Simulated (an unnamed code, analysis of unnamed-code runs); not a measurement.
# H_i (bond centre, by N) in Li9S3N (Pm-3m), charge 0, part 2 of 2

How does the lattice of Li9S3N (Pm-3m) respond to H_i (bond centre, by N) at charge 0, and which states lie at the filling edge? The model is a cell of 104 host atoms with 1 H put in.

unnamed code; plane-wave PAW DFT, PBEsol; relaxation and single points of a defect supercell.

So far: Set-up; Geometry, PBEsol.

### Step 2. Geometry, PBEsol (continued)

Level of this step: plane-wave PAW DFT, PBEsol; relaxation of all atoms of a defect supercell (unnamed code).

Step by step:

| step | energy less that of the first step (eV) | largest force component (eV/Å) |
| --- | --- | --- |
| 1 | 0.0000 | 5.9425 |
| 2 | -1.7289 | 3.2619 |
| 3 | -2.5688 | 2.2092 |
| 4 | -2.9918 | 0.5633 |
| 5 | -3.0657 | 0.1495 |
| 6 | -3.0877 | 0.2013 |
| 7 | -3.0923 | 0.5822 |
| 8 | -3.1078 | 0.3032 |
| 9 | -3.1499 | 0.3449 |
| 10 | -3.1996 | 0.4812 |
| 11 | -3.2515 | 1.0921 |
| 12 | -3.2916 | 0.0500 |
| 13 | -3.2916 | 0.0500 |
| 14 | -3.2578 | 0.0993 |
| 15 | -3.2995 | 0.0130 |
| 16 | -3.2996 | 0.0135 |
| 17 | -3.2998 | 0.0018 |

Relaxation step 14 was tried and not accepted.

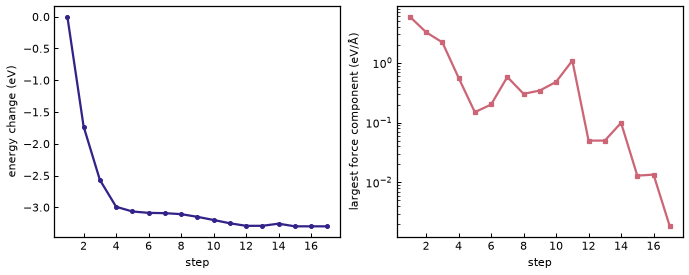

Energy and largest force along the relaxation.

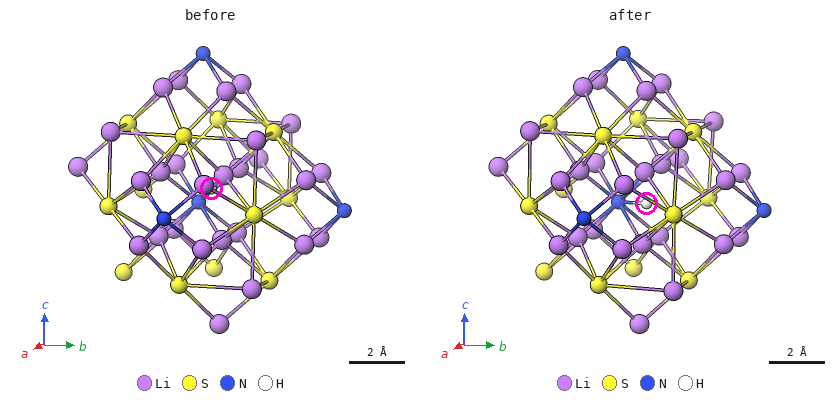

Before and after: the atoms that start within 5 Å of the centre. H105, which moves most, is ringed if it is among them. H lies hidden behind other atoms in this view.

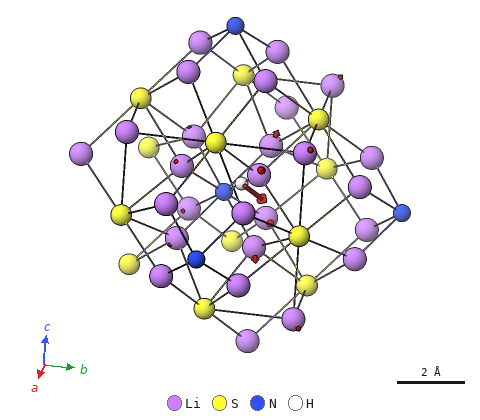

Displacements in the relaxation from the typed sites near the centre, exaggerated, the mean shift taken out; the longest in the cell stands for 0.94 Å.

The atoms that moved most (Å, from the sites as typed, ahead of the random displacement, the mean shift of all atoms taken out):

| atom | dx | dy | dz | length |
| --- | --- | --- | --- | --- |
| H105 | -0.586 | 0.445 | -0.586 | 0.940 |
| Li93 | 0.141 | 0.049 | 0.140 | 0.205 |
| Li87 | 0.141 | 0.049 | -0.129 | 0.197 |
| Li44 | -0.129 | 0.049 | 0.141 | 0.197 |
| Li27 | -0.129 | 0.048 | -0.129 | 0.189 |
| Li98 | 0.079 | 0.069 | 0.079 | 0.131 |
| Li85 | 0.078 | 0.069 | -0.066 | 0.123 |
| Li46 | -0.066 | 0.069 | 0.078 | 0.123 |

The largest force component ends at 0.0018 eV/Å, within the tolerance of 0.01 eV/Å. The energy fell by 3.30 eV, counted from the randomly displaced start.

Neighbours of H105 at the end:

| atom | distance (Å) |
| --- | --- |
| N104 | 1.055 |
| Li44 | 1.874 |
| Li27 | 1.874 |
| Li93 | 1.875 |
| Li87 | 1.875 |
| Li19 | 2.842 |
| Li69 | 2.842 |
| Li60 | 2.842 |
| Li3 | 2.843 |

### Step 3. Levels and charges at this geometry

This run also reports how far each state near the gap is spread, and the spin density at the nuclei.

The input, q0_M1.point/input.yaml:

```yaml
crystal:
  checkpoint: "../q0_M1.relax_smeared.run"
  host: checkpoint
basis:
  ecutwfc: 420
  xc_grid: 2
hamiltonian:
  xc: pbesol
kpoints:
  mp_grid: { grid: [1, 1, 1] }
magnetization:
  spin_polarized: true
  initial_magnetization: 1
  spin_locking: { lock_magnetization: hard }
scf:
  occupations: { method: fermi_dirac, width: 0.01 }
  max_iter: 60
output:
  forces: true
  eigenvalues: true
  charged_corrections:
    epsilon: 4.54
    static_epsilon: 11.18
    defect_position: [0.554215, 0.554215, 0.554215]
  eigenstates: { localisation: true }
  populations: true
  efg: {}
  band_densities: [{ bands: [v1, v1] }, { bands: [c1, c1] }]
  write_density: true
  write_potential: true
  volumetric_format: npy
  elf: true
checkpoint:
  read: "../q0_M1.relax_smeared.run"
  write: "../q0_M1.point.run"
  compress: false
  write_wavefunctions: false
  write_every: 100000
```

Command:

```sh
$ dft run input.yaml --threads 4 --pin off --max-ram 7536MiB --backend cpu --events-out ev --progress --plain --runs-dir out
```

Numbers of over 12 decimals in the logs are rounded to 6 here.

What it wrote:

```text
[...]
crystal.checkpoint: the structure is that of <dir>, a `relax` run, at its step 17: its result, under pbesol at a charge of 0 e; 105 atoms read, 0 with a starting moment; crystal.structure_sha256 for this input is
[...]
Crystal: 105 atoms, lattice volume = 1298.402 Å³
Basis set: ecut = 420 eV, 25413 PW (Γ), exchange–correlation on 150×150×150 points (8 copies of the dense FFT grid, shifted against one another)
Bands: 306, of which v1, the nominal top of the filled ones, is band 201 counted from 1 (200 counted from 0)
Symmetry: 1 space group operations
[...]
k-points: 1
[...]
Starting moments: Σ|m| = 1 μB on 105 of 105 sites; this step starts from the density that it was given
[...]
SCF iter   1: F=—  HF=-39006.472424 eV  |F-HF|=—  |Δ(HF+E_count)|=         —  Δρ=8.04e-7 (↑7.60e-7 ↓8.04e-7)  dr2=2.46e-8  dr2_m=1.03e-10  M=1.000 μB ∫|m|=1.276 μB  β_m=0.30  ethr=1.93e-11  ⟨swp⟩=3.5  Hψ=1406  notcnv=0
[...]
SCF iter   2: F=-39006.472424 eV  HF=-39006.472424 eV  |F-HF|=4.75e-9  |Δ(HF+E_count)|=   2.84e-9  Δρ=5.48e-7 (↑5.10e-7 ↓5.48e-7)  dr2=1.06e-8  dr2_m=5.96e-11  M=1.000 μB ∫|m|=1.276 μB  ethr=6.13e-12  ⟨swp⟩=6.0  Hψ=2120  notcnv=0
SCF 1 converged in 2 iterations: F = -39006.472424 eV  dr2 = 1.06e-8
[...]
SCF converged after 2 iterations
Magnetization: 1.0000 μB (201.0000 up, 200.0000 down)
Absolute magnetization: 1.2744 μB (∫|ρ↑−ρ↓|, with the PAW one-centre terms)
[...]
Per-site moments (μB) at R_I (Å): [(0.00188168, 0.844219), (0.00174173, 0.841040), (0.00359043, 0.868332), [... 102 left out ...]
Free energy (F): -39006.472424 eV
[...]
Internal energy: -39006.472414 eV  (E = F + TS)
E sigma→0 (E₀):  -39006.472419 eV
Entropy (-TS):   -0.000010 eV (-0.000 meV/atom)
Fermi energy:    5.970586 (↑ 5.971131, ↓ 4.909592) eV
[...]
--- Forces (eV/Å), atoms counted from 1 ---
  atom   1  Li     0.00008546    -0.00004653     0.00067255
  atom   2  Li    -0.00026204     0.00005263    -0.00010369
  [... 16 atoms left out ...]
  atom  19  Li     0.00075011    -0.00041851     0.00063073
  [... 7 atoms left out ...]
  atom  27  Li    -0.00027423     0.00063315    -0.00003762
  [... 16 atoms left out ...]
  atom  44  Li    -0.00009240    -0.00032962    -0.00147715
  [... 15 atoms left out ...]
  atom  60  Li     0.00053086    -0.00029658     0.00087821
  [... 8 atoms left out ...]
  atom  69  Li    -0.00055403    -0.00028332    -0.00070534
  [... 17 atoms left out ...]
  atom  87  Li    -0.00051590    -0.00043791     0.00076744
  [... 5 atoms left out ...]
  atom  93  Li    -0.00063875    -0.00039661    -0.00071473
  [... 7 atoms left out ...]
  atom 101  S     -0.00051703    -0.00055091     0.00062413
  [... 2 atoms left out ...]
  atom 104  N      0.00067368    -0.00010053    -0.00054654
  atom 105  H      0.00102200     0.00175147    -0.00050560
  max |Σ_I F_I| component: 1.05e-5 eV/Å
--- PAW observables at the nuclei: V_zz in 10²¹ V/m², potentials from the cell's mean, atoms counted from 1 ---
  [... 36 lines on atoms farther from the defect left out ...]
  atom  19  Li V_zz =    -0.120871   η = 0.0230   by run symmetry: allowed
            electrostatic potential = -165.535307 V   contact ρ = 93.065904 e/Å³   contact ρ_s (e/Å³): all electrons +0.002993, valence +0.003110
  [... 14 lines on atoms farther from the defect left out ...]
  atom  27  Li V_zz =    +0.043027   η = 0.6857   by run symmetry: allowed
[...]
atom  44  Li V_zz =    +0.043361   η = 0.6780   by run symmetry: allowed
[...]
atom  60  Li V_zz =    -0.120821   η = 0.0225   by run symmetry: allowed
[...]
atom  69  Li V_zz =    -0.120833   η = 0.0227   by run symmetry: allowed
[...]
atom  87  Li V_zz =    +0.043308   η = 0.6774   by run symmetry: allowed
[...]
atom  93  Li V_zz =    +0.043450   η = 0.6751   by run symmetry: allowed
[...]
atom 101  S  V_zz =    +1.781761   η = 0.4593   by run symmetry: allowed
[...]
atom 104  N  V_zz =    +6.673598   η = 0.0001   by run symmetry: allowed
[...]
atom 105  H  V_zz =    +2.987577   η = 0.0001   by run symmetry: allowed
[...]
--- Band table (eV) ---
[...]
--- Löwdin populations: 105 sites ---
  site symbol       q [e]    m [muB]
     0     Li      2.3582     0.0018
     1     Li      2.3574     0.0015
  [... 16 atoms left out ...]
    18     Li      2.3487     0.0028
  [... 7 atoms left out ...]
    26     Li      2.3430     0.0016
  [... 16 atoms left out ...]
    43     Li      2.3430     0.0016
  [... 15 atoms left out ...]
    59     Li      2.3487     0.0028
  [... 8 atoms left out ...]
    68     Li      2.3487     0.0028
  [... 17 atoms left out ...]
    86     Li      2.3431     0.0016
  [... 5 atoms left out ...]
    92     Li      2.3430     0.0016
  [... 7 atoms left out ...]
   100      S      7.0842    -0.0042
  [... 2 atoms left out ...]
   103      N      6.3855     0.0223
   104      H      0.8945     0.0420
  spilling = 0.017661 (of n_electrons = 401.000000)
--- Band densities, each state counted as filled ---
  window                                       electrons  max residual (eV)  cut levels
  bands: [v1, v1]                    1.000000 + 1.000000             7.9e-6           0
  bands: [c1, c1]                    1.000000 + 1.000000             8.0e-6           0
```

Elapsed: 24 s, on 4 threads of Arm Neoverse V2, shared host; peak memory 2.3 GiB; 94 s of CPU time.

From eigenstates.tsv, first k-point; energies on the run's zero. The participation number counts the atoms that a state is spread over, of 105; bands count from 0.

| spin | band | energy (eV) | occupation | participation | largest share on | share |
| --- | --- | --- | --- | --- | --- | --- |
| down | 194 | 3.567 | 1.00 | 10.9 | N39 | 0.23 |
| down | 195 | 3.591 | 1.00 | 11.7 | N65 | 0.21 |
| down | 196 | 3.591 | 1.00 | 11.7 | N26 | 0.21 |
| down | 197 | 3.698 | 1.00 | 17.3 | N78 | 0.12 |
| down | 198 | 3.719 | 1.00 | 17.9 | N78 | 0.12 |
| down | 199 | 3.719 | 1.00 | 17.9 | N78 | 0.12 |
| down | 200 | 6.095 | 0.00 | 86.1 | H105 | 0.03 |
| down | 201 | 6.110 | 0.00 | 88.0 | Li27 | 0.01 |
| down | 202 | 6.529 | 0.00 | 59.2 | Li33 | 0.04 |
| down | 203 | 7.265 | 0.00 | 66.7 | H105 | 0.06 |
| down | 204 | 7.543 | 0.00 | 78.6 | Li2 | 0.02 |
| up | 195 | 3.595 | 1.00 | 11.7 | N65 | 0.21 |
| up | 196 | 3.595 | 1.00 | 11.7 | N26 | 0.21 |
| up | 197 | 3.698 | 1.00 | 17.4 | N52 | 0.12 |
| up | 198 | 3.723 | 1.00 | 17.8 | N78 | 0.12 |
| up | 199 | 3.723 | 1.00 | 17.8 | N78 | 0.12 |
| up | 200 | 5.871 | 1.00 | 80.5 | H105 | 0.04 |
| up | 201 | 6.071 | 0.00 | 87.9 | Li27 | 0.01 |
| up | 202 | 6.478 | 0.00 | 65.0 | Li33 | 0.03 |
| up | 203 | 7.171 | 0.00 | 59.9 | H105 | 0.07 |
| up | 204 | 7.419 | 0.00 | 80.9 | H105 | 0.02 |
| up | 205 | 7.521 | 0.00 | 73.4 | Li3 | 0.03 |

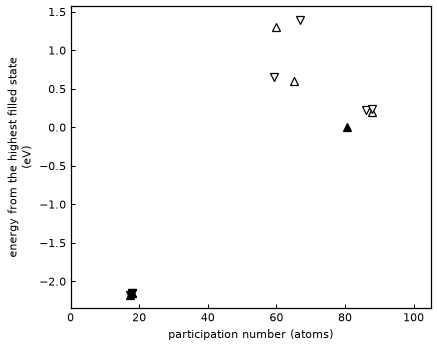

States next to the filling edge at the first k-point: energy against spread. Filled marks are occupied, open marks empty; triangles up and down are the spins.

Under PBEsol at the zone centre alone, the highest filled state is spin up, spread over 81 of 105 atoms, and the lowest empty one, 0.20 eV above it, is spin up, spread over 88 of 105 atoms.

Löwdin populations of the atoms near the centre, and their excess over far atoms of the same element, which can also hold differences between inequivalent host sites (the log counts sites from 0):

| atom | distance from the centre (Å) | electrons | excess |
| --- | --- | --- | --- |
| H105 | 0.94 | 0.894 | - |
| N104 | 1.03 | 6.385 | -0.293 |
| Li93 | 1.22 | 2.343 | -0.015 |
| Li69 | 2.02 | 2.349 | -0.009 |
| Li87 | 2.14 | 2.343 | -0.015 |
| Li44 | 2.14 | 2.343 | -0.015 |
| Li60 | 2.64 | 2.349 | -0.009 |
| Li19 | 2.64 | 2.349 | -0.009 |

The atoms' spheres hold 0.07 of the 1 μB, none over 0.02 μB.

Isotropic hyperfine couplings from the contact spin densities (Fermi contact term with core polarisation, no dipolar part), the largest:

| atom | isotope | distance from the centre (Å) | contact spin density (e/Å³) | A (MHz) |
| --- | --- | --- | --- | --- |
| S51 | 33S | 4.01 | 0.434 | 22.1 |
| S103 | 33S | 3.10 | 0.434 | 22.1 |
| S38 | 33S | 4.74 | 0.434 | 22.1 |
| S90 | 33S | 4.01 | 0.434 | 22.1 |
| S12 | 33S | 6.75 | 0.375 | 19.1 |
| S77 | 33S | 5.72 | 0.375 | 19.1 |
| S25 | 33S | 6.26 | 0.375 | 19.1 |
| S64 | 33S | 6.25 | 0.375 | 19.1 |
| S102 | 33S | 3.07 | 0.152 | 7.7 |
| S49 | 33S | 3.98 | 0.152 | 7.7 |

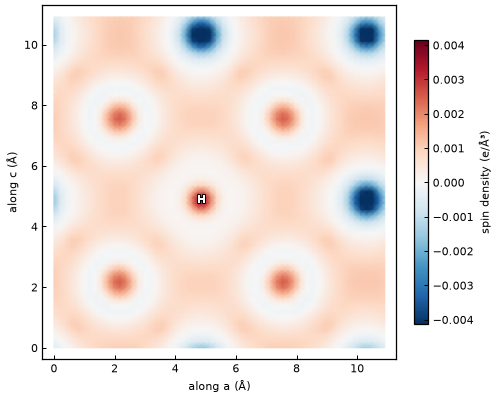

Spin density in the ac plane at fractional y = 0.554, through the centre, with atoms of H within 0.45 Å of it.

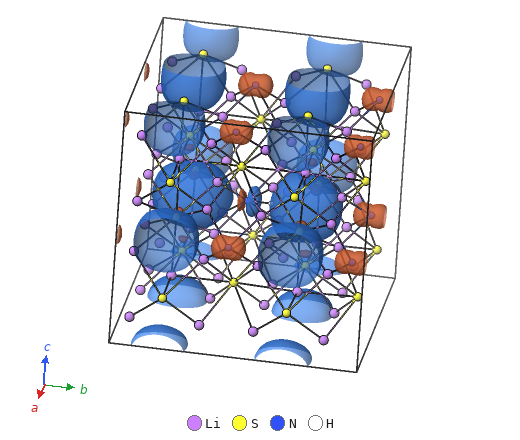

Surfaces of spin density = ±0.003 e/Å³, which hold about 50 % of the integral of its size. The two colours are the two signs. Bonds to atoms that aren't drawn are left out.

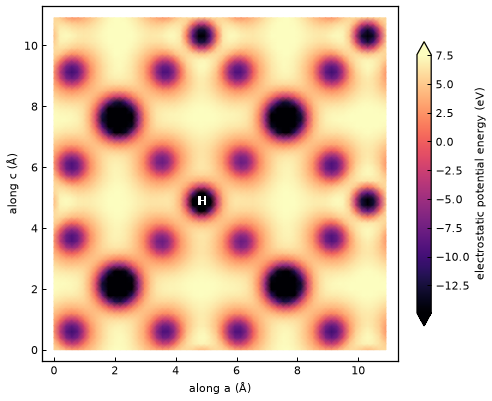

Electrostatic potential energy in the ac plane at fractional y = 0.554, through the centre, with atoms of H within 0.45 Å of it. With pseudopotentials it is smooth inside the atoms' cores, unlike the true potential.

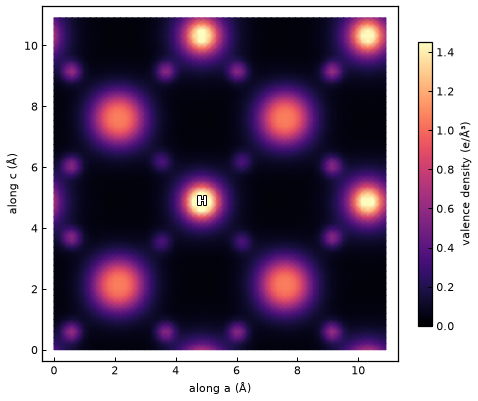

Valence density in the ac plane at fractional y = 0.554, through the centre, with atoms of H within 0.45 Å of it. It is the smooth field of the valence electrons, not physical close to the nuclei.

From the caveats of place-levels on the PBEsol run of this state at the zone centre alone, each cut to its opening words:

- charge 0 (1 μB): its only k-point is the zone centre, where a defect's energies can be off by tenths of an eV or more
- charge 0 (1 μB): its displacements don't fall off away from the defect: farther atoms stand 0.017 Å off the host's places
- charge 0 (1 μB): flagged: stability check not made

### Step 4. What came out

```yaml
charge: 0
total_moment: 1.00 μB, locked in the input
energy_gained_in_the_first_finished_relaxation_of_this_state_as_set_up: 3.30 eV, from the start as set up
largest_displacement_from_the_places_given_at_the_start: 0.94 Å
neighbours_of_h105: N 1.06, Li 1.87, Li 1.87, Li 1.87, Li 1.88, Li 2.84, Li 2.84, Li 2.84, Li 2.84 Å
highest_filled_state_at_the_first_k_point: spin up, spread over 81 of 105 atoms
lowest_empty_state_at_the_first_k_point: 0.20 eV above it, spin up, spread over 88 of 105 atoms
```

In words: At charge 0 the cell relaxes by 3.30 eV from its start (a figure that depends in part on that start) in its first finished relaxation; after the last one (PBEsol) atoms stand up to 0.94 Å from the places given at the start; at the first k-point the highest filled state is spread over 81 of 105 atoms and the lowest empty one lies 0.20 eV above it. place-levels (PBEsol) holds charge 0 at 1 μB, and puts (+1/0) at 2.08 eV above the valence top, with a gap of 2.37 eV. The energy fell by 3.300 eV from the randomly displaced start; against the sites as typed, H105 ends farthest off, by 0.94 Å, once the mean shift is taken out. H105 ends 0.94 Å from where it was put, so the defect's name tells the start alone. Under PBEsol the spin or a carrier reads as spread out; as far as it is, those hyperfine couplings shrink as the cell grows and aren't those of a centre alone. Keep in mind: sampling at the zone centre alone can move energies of charged and open-shell states by tenths of an eV or more in cells of this size; PBEsol makes the gap too small and tends to spread out bound carriers.

[Logs are printed without paths, hosts, clocks, repeated set-up lines and the standing remarks that a program may print on its own settings, such as how far it seeks lower states.]

[Hosts, paths, dates, database ids (printed as entryN), source tags and the programs' standing remarks are cut or masked in the printed files.]

[A defect's name tells the site on which it was built; relaxed atoms can leave that site.]

[For some hosts the program warned that the k-mesh of the response run may be too coarse for force constants and the static dielectric constant; such warnings are not shown here.]
